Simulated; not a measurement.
# CH5BOSi: one molecule under many settings, part 2 of 2

Gaussian basis; the settings change from run to run.

## 7. LC-wPBE/def2-TZVPP

Options: coordinates scaled by 1.12, density fitting with def2-universal-jkfit.

File in.yaml:

```yaml
crystal:
  periodic: [false, false, false]
  atoms:
    - {symbol: B, position_ang: [-0.469950, 1.945505, -0.107371]}
    - {symbol: Si, position_ang: [0.570380, 0.104783, 0.540321]}
    - {symbol: C, position_ang: [0.017743, -1.644638, -0.390105]}
    - {symbol: O, position_ang: [-0.456702, -1.367195, 1.121540]}
    - {symbol: H, position_ang: [-1.801045, 1.938584, -0.233605]}
    - {symbol: H, position_ang: [0.207655, 3.042292, -0.466053]}
    - {symbol: H, position_ang: [2.085451, 0.157807, 1.217462]}
    - {symbol: H, position_ang: [-0.891982, -1.687796, -1.199841]}
    - {symbol: H, position_ang: [0.837570, -2.541199, -0.501501]}
basis:
  gaussian: {orbitals: def2-TZVPP, fitting: {mean_field: def2-universal-jkfit}}
hamiltonian: {xc: {name: LC-wPBE}}
output: {forces: true}
```

Launch:

```
dft run in.yaml --threads 2 --pin off --events-out ev --progress --plain --max-ram 4352MiB
```

What it wrote, cut to the lines that bear on the results:

```text
Functional definition: LC-wPBE
  name "LC-wPBE"
  cite "Vydrov & Scuseria, J. Chem. Phys. 125, 234109 (2006) doi:10.1063/1.2409292"
  cite "Heyd & Scuseria, J. Chem. Phys. 120, 7274 (2004) doi:10.1063/1.1668634"
  cite "Ernzerhof & Perdew, J. Chem. Phys. 109, 3313 (1998) doi:10.1063/1.476928"
  cite "Perdew, Burke & Ernzerhof, Phys. Rev. Lett. 77, 3865 (1996) doi:10.1103/PhysRevLett.77.3865"
  parent pbe
[...]
445 factors; integrals over basis functions are off by at most 1.2e0 eV
445 factors; integrals over basis functions are off by at most 1.3e-4 eV
[...]
mean field -11711.71579461 eV, -430.3976169658 hartree, gradient 7.6e-5 eV, S^2 0.000000; 0 other end points of the search recorded, 0 dependent functions left out
[...]
reference -11711.71579462 eV, -430.3976169661 hartree; 19, 19 occupied and 186, 186 virtual orbitals, 445 factors
Total energy: -11711.71579462 eV, -430.3976169661 hartree
Atom 0 at    -0.469950     1.945505    -0.107371 Å, force    -0.321658     0.327063    -0.267486 eV/Å
Atom 1 at     0.570380     0.104783     0.540321 Å, force    -1.539748    -3.594524    -0.415126 eV/Å
Atom 2 at     0.017743    -1.644638    -0.390105 Å, force     0.090328     0.994153     1.509150 eV/Å
Atom 3 at    -0.456702    -1.367195     1.121540 Å, force     2.573578     1.987257    -3.780801 eV/Å
Atom 4 at    -1.801045     1.938584    -0.233605 Å, force     2.620929    -0.052306     0.292017 eV/Å
Atom 5 at     0.207655     3.042292    -0.466053 Å, force    -1.240046    -2.176040     0.734845 eV/Å
Atom 6 at     2.085451     0.157807     1.217462 Å, force    -2.243724    -0.021132    -0.948657 eV/Å
Atom 7 at    -0.891982    -1.687796    -1.199841 Å, force     2.400068     0.134836     2.381064 eV/Å
Atom 8 at     0.837570    -2.541199    -0.501501 Å, force    -2.339727     2.400691     0.494995 eV/Å
Dipole moment:     0.221050     0.438335    -0.293409 e Å
```

It took 2.6 s on 2 threads of Arm Neoverse V2, shared host; peak memory 0.32 GiB.

Largest force 4.987 eV/Å, dipole 2.75 D.

## 8. PBEsol/aug-cc-pVTZ

This run has multiplicity 3, restricted open-shell orbitals, density fitting with cc-pVTZ-jkfit.

File in.yaml:

```yaml
crystal:
  periodic: [false, false, false]
  atoms:
    - {symbol: B, position_ang: [-0.419598, 1.737058, -0.095867]}
    - {symbol: Si, position_ang: [0.509268, 0.093556, 0.482430]}
    - {symbol: C, position_ang: [0.015842, -1.468427, -0.348308]}
    - {symbol: O, position_ang: [-0.407770, -1.220710, 1.001375]}
    - {symbol: H, position_ang: [-1.608076, 1.730878, -0.208576]}
    - {symbol: H, position_ang: [0.185407, 2.716332, -0.416119]}
    - {symbol: H, position_ang: [1.862010, 0.140899, 1.087019]}
    - {symbol: H, position_ang: [-0.796412, -1.506960, -1.071287]}
    - {symbol: H, position_ang: [0.747830, -2.268928, -0.447769]}
basis:
  gaussian: {orbitals: aug-cc-pVTZ, fitting: {mean_field: cc-pVTZ-jkfit}}
magnetization: {spin_polarized: false, initial_magnetization: 2}
hamiltonian: {xc: {name: PBEsol}}
output: {forces: true}
```

Same command.

What it wrote, cut to the lines that bear on the results:

```text
Functional definition: PBEsol
  name "PBEsol"
  cite "Perdew et al., Phys. Rev. Lett. 100, 136406 (2008) doi:10.1103/PhysRevLett.100.136406"
  cite "Perdew, Burke & Ernzerhof, Phys. Rev. Lett. 77, 3865 (1996) doi:10.1103/PhysRevLett.77.3865"
  parent pbesol
[...]
508 factors; integrals over basis functions are off by at most 7.3e-1 eV
[...]
mean field -11677.94878107 eV, -429.1567021065 hartree, gradient 1.9e-5 eV, S^2 2.000000; 7 other end points of the search recorded, 0 dependent functions left out
[...]
reference -11677.94887317 eV, -429.1567054910 hartree; 20, 18 occupied and 283, 285 virtual orbitals, 508 factors
Total energy: -11677.94887317 eV, -429.1567054910 hartree
Atom 0 at    -0.419598     1.737058    -0.095867 Å, force     0.069913     0.393275    -0.513299 eV/Å
Atom 1 at     0.509268     0.093556     0.482430 Å, force    -0.353095     2.299849     0.042375 eV/Å
Atom 2 at     0.015842    -1.468427    -0.348308 Å, force    -0.840800    -1.663477    -0.169494 eV/Å
Atom 3 at    -0.407770    -1.220710     1.001375 Å, force     0.600384    -0.479733     0.194668 eV/Å
Atom 4 at    -1.608076     1.730878    -0.208576 Å, force    -0.371731    -0.627741     0.214750 eV/Å
Atom 5 at     0.185407     2.716332    -0.416119 Å, force     0.670752     0.034477     0.314185 eV/Å
Atom 6 at     1.862010     0.140899     1.087019 Å, force     0.170757     0.034312     0.329230 eV/Å
Atom 7 at    -0.796412    -1.506960    -1.071287 Å, force    -0.150687     0.457263    -0.387563 eV/Å
Atom 8 at     0.747830    -2.268928    -0.447769 Å, force     0.204507    -0.448225    -0.024853 eV/Å
Dipole moment:     0.295343    -0.482693    -0.155902 e Å
```

Wall time 24 s (2 threads of Arm Neoverse V2, shared host); peak memory 0.8 GiB.

Largest force 2.327 eV/Å, dipole 2.82 D.

## 9. HSE06/pcseg-2

Changes to in.yaml since step 8:

```diff
@@ -13,5 +13,4 @@
 basis:
-  gaussian: {orbitals: aug-cc-pVTZ, fitting: {mean_field: cc-pVTZ-jkfit}}
-magnetization: {spin_polarized: false, initial_magnetization: 2}
-hamiltonian: {xc: {name: PBEsol}}
+  gaussian: {orbitals: pcseg-2}
+hamiltonian: {xc: {name: HSE06}}
 output: {forces: true}
```

Launched as before.

What it wrote, cut to the lines that bear on the results:

```text
Functional definition: HSE06
  name "HSE06"
  cite "Heyd, Scuseria & Ernzerhof, J. Chem. Phys. 118, 8207 (2003) doi:10.1063/1.1564060"
  cite "Krukau, Vydrov, Izmaylov & Scuseria, J. Chem. Phys. 125, 224106 (2006) doi:10.1063/1.2404663"
  cite "Heyd & Scuseria, J. Chem. Phys. 120, 7274 (2004) doi:10.1063/1.1668634"
  cite "Ernzerhof & Perdew, J. Chem. Phys. 109, 3313 (1998) doi:10.1063/1.476928"
  cite "Perdew, Burke & Ernzerhof, Phys. Rev. Lett. 77, 3865 (1996) doi:10.1103/PhysRevLett.77.3865"
  parent pbe
[...]
  # The whole range is PBE's own exchange, as in plane waves. The composition of these papers is wPBEh.
[...]
1047 factors; their error is unknown
83 factors; integrals over basis functions are off by at most 6.0e-7 eV
[...]
Total energy: -11711.28277528 eV, -430.3817037990 hartree
Atom 0 at    -0.419598     1.737058    -0.095867 Å, force    -0.015768     0.034837    -0.019134 eV/Å
Atom 1 at     0.509268     0.093556     0.482430 Å, force     0.007600     0.010876     0.035859 eV/Å
Atom 2 at     0.015842    -1.468427    -0.348308 Å, force    -0.018591    -0.042777    -0.009548 eV/Å
Atom 3 at    -0.407770    -1.220710     1.001375 Å, force     0.020021    -0.000546    -0.039210 eV/Å
Atom 4 at    -1.608076     1.730878    -0.208576 Å, force     0.018676     0.001344     0.003765 eV/Å
Atom 5 at     0.185407     2.716332    -0.416119 Å, force    -0.009633    -0.015328     0.007400 eV/Å
Atom 6 at     1.862010     0.140899     1.087019 Å, force    -0.003390    -0.001654    -0.004861 eV/Å
Atom 7 at    -0.796412    -1.506960    -1.071287 Å, force     0.026625    -0.004789     0.023696 eV/Å
Atom 8 at     0.747830    -2.268928    -0.447769 Å, force    -0.025539     0.018037     0.002032 eV/Å
Dipole moment:     0.174029     0.203828    -0.224522 e Å
```

Wall time 3.5 s (2 threads of Arm Neoverse V2, shared host); peak memory 0.39 GiB.

Largest force 0.048 eV/Å, dipole 1.68 D.

## 10. wB97X-V/def2-TZVPP

Set apart from the defaults: multiplicity 3, restricted open-shell orbitals, atoms shaken by 0.08 Å, high accuracy.

File in.yaml:

```yaml
crystal:
  periodic: [false, false, false]
  atoms:
    - {symbol: B, position_ang: [-0.479025, 1.738832, 0.037692]}
    - {symbol: Si, position_ang: [0.786467, 0.132604, 0.487992]}
    - {symbol: C, position_ang: [0.049137, -1.393215, -0.287341]}
    - {symbol: O, position_ang: [-0.404814, -0.961231, 1.060535]}
    - {symbol: H, position_ang: [-1.754140, 1.673220, -0.333757]}
    - {symbol: H, position_ang: [0.201555, 2.707370, -0.462367]}
    - {symbol: H, position_ang: [1.763013, 0.247523, 1.027281]}
    - {symbol: H, position_ang: [-0.800535, -1.341664, -1.076386]}
    - {symbol: H, position_ang: [0.814455, -2.339624, -0.533720]}
basis:
  gaussian: {orbitals: def2-TZVPP}
magnetization: {spin_polarized: false, initial_magnetization: 2}
hamiltonian: {xc: {name: wB97X-V}}
accuracy: high
output: {forces: true}
```

The command is unchanged.

What it wrote, cut to the lines that bear on the results:

```text
Functional definition: wB97X-V
  name "wB97X-V"
  cite "Mardirossian & Head-Gordon, Phys. Chem. Chem. Phys. 16, 9904 (2014) doi:10.1039/C3CP54374A"
  cite "Becke, J. Chem. Phys. 107, 8554 (1997) doi:10.1063/1.475007"
  cite "Vydrov & Van Voorhis, J. Chem. Phys. 133, 244103 (2010) doi:10.1063/1.3521275"
[...]
      + integral(e_c_pw_opposite_spin*poly(b97_u_opposite, cos0, cos1)) + vv10(b, c)
3587 factors; integrals over basis functions are off by at most 1.2e-8 eV
474 factors; integrals over basis functions are off by at most 2.0e-9 eV
[...]
mean field -11710.67511567 eV, -430.3593727201 hartree, gradient 6.6e-8 eV, S^2 2.000000; 2 other end points of the search recorded, 0 dependent functions left out
[...]
reference -11710.67511558 eV, -430.3593727167 hartree; 20, 18 occupied and 185, 187 virtual orbitals, 3587 factors
Total energy: -11710.67511558 eV, -430.3593727167 hartree
Atom 0 at    -0.479025     1.738832     0.037692 Å, force    -1.984618     1.595598    -1.440476 eV/Å
Atom 1 at     0.786467     0.132604     0.487992 Å, force   -15.663192    -2.559068    -8.044686 eV/Å
Atom 2 at     0.049137    -1.393215    -0.287341 Å, force     0.961918    -0.862233    -2.351097 eV/Å
Atom 3 at    -0.404814    -0.961231     1.060535 Å, force     1.699209    -0.191637    -0.302524 eV/Å
Atom 4 at    -1.754140     1.673220    -0.333757 Å, force     2.364963    -0.539565     0.904718 eV/Å
Atom 5 at     0.201555     2.707370    -0.462367 Å, force     0.187484    -1.299810     0.914630 eV/Å
Atom 6 at     1.763013     0.247523     1.027281 Å, force    13.230570     1.810250     7.385800 eV/Å
Atom 7 at    -0.800535    -1.341664    -1.076386 Å, force     1.614145     0.055026     1.427916 eV/Å
Atom 8 at     0.814455    -2.339624    -0.533720 Å, force    -2.410479     1.991439     1.505720 eV/Å
Dipole moment:     0.628691    -0.194919    -0.170674 e Å
```

Run time: 1.9 min. Hardware: 2 threads of Arm Neoverse V2, shared host; peak memory 1.7 GiB.

Largest force 17.793 eV/Å, dipole 3.27 D.

## 11. All runs side by side

```tsv
level	charge	multiplicity	geometry	functions	energy (eV)	time
RPBE/cc-pVDZ	0	1	relaxed	85	-11717.518	1.1 s
r2SCAN0/def2-SVPD	0	1	scaled	127	-11700.867	2.8 s
RPBE/6-31G*	0	1	relaxed, point charge	74	-11716.516	1.1 s
SPW92/def2-TZVPD	0	1	relaxed	202	-11654.923	1.2 s
wB97/x2c-TZVPPall	0	1	shaken, point charge	205	-11735.260	5 s
LC-wPBE/def2-TZVPP	0	1	scaled	205	-11711.716	2.6 s
PBEsol/aug-cc-pVTZ	0	3	relaxed	303	-11677.949	24 s
HSE06/pcseg-2	0	1	relaxed	194	-11711.283	3.5 s
wB97X-V/def2-TZVPP	0	3	shaken	205	-11710.675	1.9 min
```

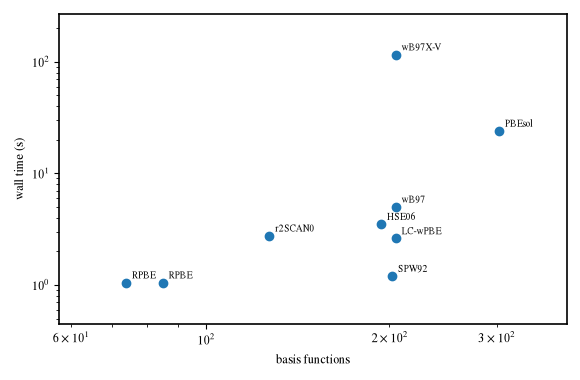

Wall time against the number of basis functions (shared host).

## 12. What came out

This closing draws on all 2 parts.

| quantity | value |
| --- | --- |
| runs | 9 |
| quickest | RPBE/cc-pVDZ, 1.1 s |
| slowest | wB97X-V/def2-TZVPP, 1.9 min |
| spread of total energies, same state and geometry | 62.6 eV |
| dipole, same state and geometry | 1.23 to 1.68 D |

In words: wB97X-V/def2-TZVPP took 111 times as long as RPBE/cc-pVDZ. The jobs differ in tasks and options as well as level. Total energies at one charge and spin differ by 63 eV between levels, so only differences within one level mean anything. At the PBE0-D4/def2-TZVP geometry and in the same state, runs without warnings or point charges leave forces up to 2.35 eV/Å (RPBE/cc-pVDZ), against 5.0 eV/Å where the atoms were moved.
